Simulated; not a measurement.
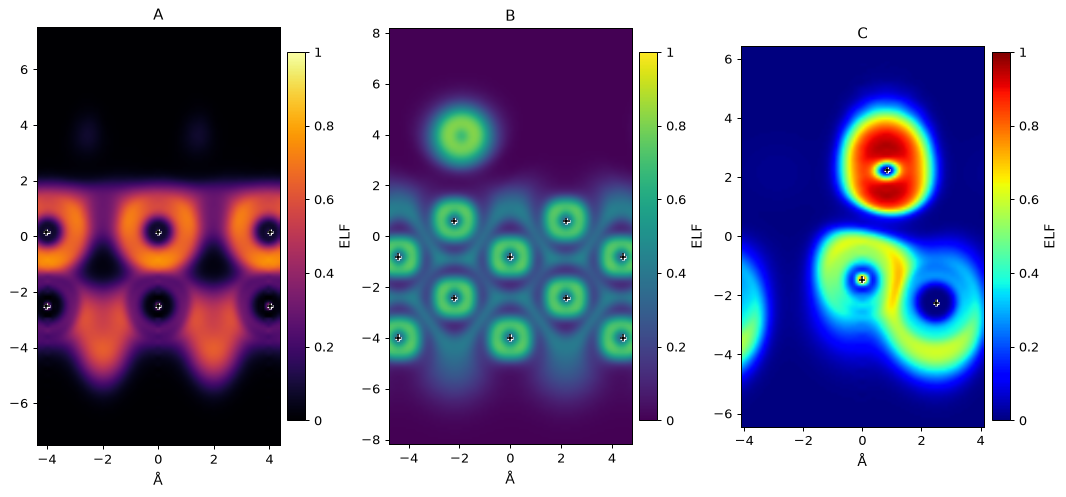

The ELF of 3 systems, each on a plane through atoms (crosses mark nuclei in the plane).

These are results of DFT PBE+D3(BJ), scalar-relativistic, plane waves, PAW, not measurements.

System 1: Ga2As2O (slab), the (11̄0) plane of the calculation cell, a cut from vacuum to vacuum. A point of a scan over the structure, not its minimum; not relaxed (largest force 1.0 eV/Å); PAW files of the earlier set (soft_1); spin-polarised.

```cif
data_structure
_symmetry_space_group_name_H-M 'P 1'
_symmetry_Int_Tables_number 1
_cell_length_a 4.0137
_cell_length_b 4.0137
_cell_length_c 21.5412
_cell_angle_alpha 90.000
_cell_angle_beta 90.000
_cell_angle_gamma 120.000
_cell_volume 300.53
loop_
_atom_site_label
_atom_site_type_symbol
_atom_site_fract_x
_atom_site_fract_y
_atom_site_fract_z
_atom_site_occupancy
As1 As 0.00000 0.00000 0.18569 1
Ga1 Ga 0.33333 0.66667 0.22372 1
As2 As 0.33333 0.66667 0.34712 1
Ga2 Ga 0.66667 0.33333 0.37794 1
O1 O 0.88889 0.77778 0.49399 1
```

System 2: SnGeC (slab), the (110) plane of the calculation cell, a cut from vacuum to vacuum. A point of a scan over the structure, not its minimum; PAW files of the earlier set (soft_1); spin-polarised.

```
Ge Sn C
1.0
     4.33841    0.00000    0.00000
    -2.16920    3.75717    0.00000
     0.00000    0.00000   17.77709
Ge Sn C
1 1 1
Direct
  0.33333 0.66667 0.26872
  0.66667 0.33333 0.22501
  0.44444 0.55556 0.47742
```

System 3: Mo16F (slab), the (11̄0) plane of the calculation cell, a cut from vacuum to vacuum. A point of a scan over the structure, not its minimum; not relaxed (largest force 1.7 eV/Å); computed without spin polarisation; PAW files of the earlier set (soft_1).

```
CELL_PARAMETERS angstrom
6.26050 0.00000 0.00000
0.00000 6.26050 0.00000
0.00000 0.00000 21.97680
ATOMIC_POSITIONS crystal
Mo 0.25000 0.25000 0.18201
Mo 0.25000 0.75000 0.18201
Mo 0.75000 0.25000 0.18201
Mo 0.75000 0.75000 0.18201
Mo 0.00000 0.00000 0.25323
Mo 0.00000 0.50000 0.25323
Mo 0.50000 0.00000 0.25323
Mo 0.50000 0.50000 0.25323
Mo 0.25000 0.25000 0.32713
Mo 0.25000 0.75000 0.32713
Mo 0.75000 0.25000 0.32713
Mo 0.75000 0.75000 0.32713
Mo 0.00000 0.00000 0.39027
Mo 0.00000 0.50000 0.39027
Mo 0.50000 0.00000 0.39027
Mo 0.50000 0.50000 0.39027
F 0.00000 0.06250 0.54497
```

> Which map belongs to which system?

Panel A is system 1, Ga2As2O: the plane holds Ga and As. Panel B is system 3, Mo16F: the plane holds Mo. Mo–Mo (2.61 Å): the ELF is about 0.35 at the midpoint. Panel C is system 2, SnGeC: the plane holds Ge, Sn and C. Sn–Ge (2.62 Å): the ELF peaks at about 0.70 between the atoms.

Run times: 3 timed runs behind this (PBE+D3(BJ) single point; inputs of 3 to 17 atoms) took 34 s to 2 min of wall time each, on 1 to 4 threads of Arm Neoverse V1 or Arm Neoverse V2. Launch command of the longest: `dft run input.yaml --threads 1 --pin off --max-ram 3072MiB --backend cpu --events-out ev --progress --plain --runs-dir out`. The hosts were shared with other jobs. The program was a development build.
